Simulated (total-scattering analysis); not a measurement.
# Ripples in G(r) from a short Q range: glassy 90GeO₂–10Li₂O (mol %)

Glassy 90GeO₂–10Li₂O (mol %) at 300 K, in a periodic box of 600 atoms; classical molecular dynamics, Morse and Coulomb pair potential with partial charges (Pedone, Malavasi, Menziani, Cormack and Segre, J. Phys. Chem. B 110, 11780 (2006)). The density is 3.54 g/cm³. All curves are averages over 8.4 ps. How it was made: 600 atoms placed at random at 3.57 g/cm³, melted at 4000 K for 8 ps, cooled at 100 K/ps. So fast a quench leaves no time for crystals.

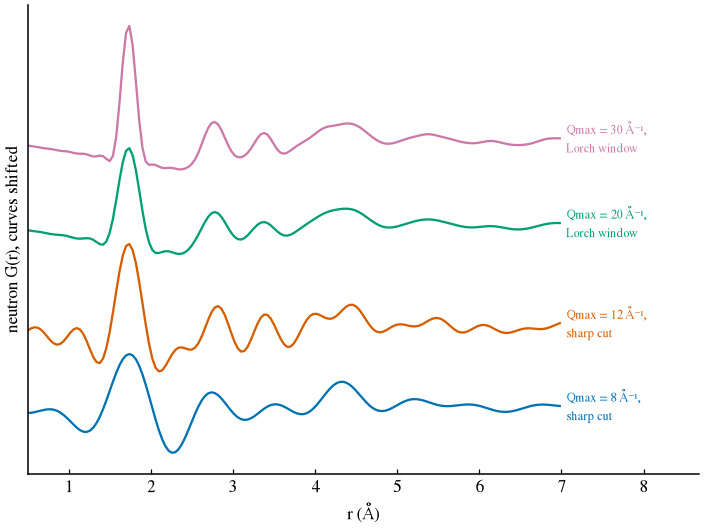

G(r) is the sine transform of Q(S(Q) − 1), and S(Q) is only known up to some Qmax. With a sharp cut and a larger Qmax narrow peaks get sharper: the one at 1.74 Å rises from 3.3 Å⁻² at 8 Å⁻¹ to 5.3 Å⁻² at 12 Å⁻¹.

Unless a measurement is named, the values are calculated.

Measured cost: 85 s on 1 thread of Arm Neoverse V1, shared host (LAMMPS, dynamics of 30129 steps in all, Li2Ge9O19, 600 atoms).
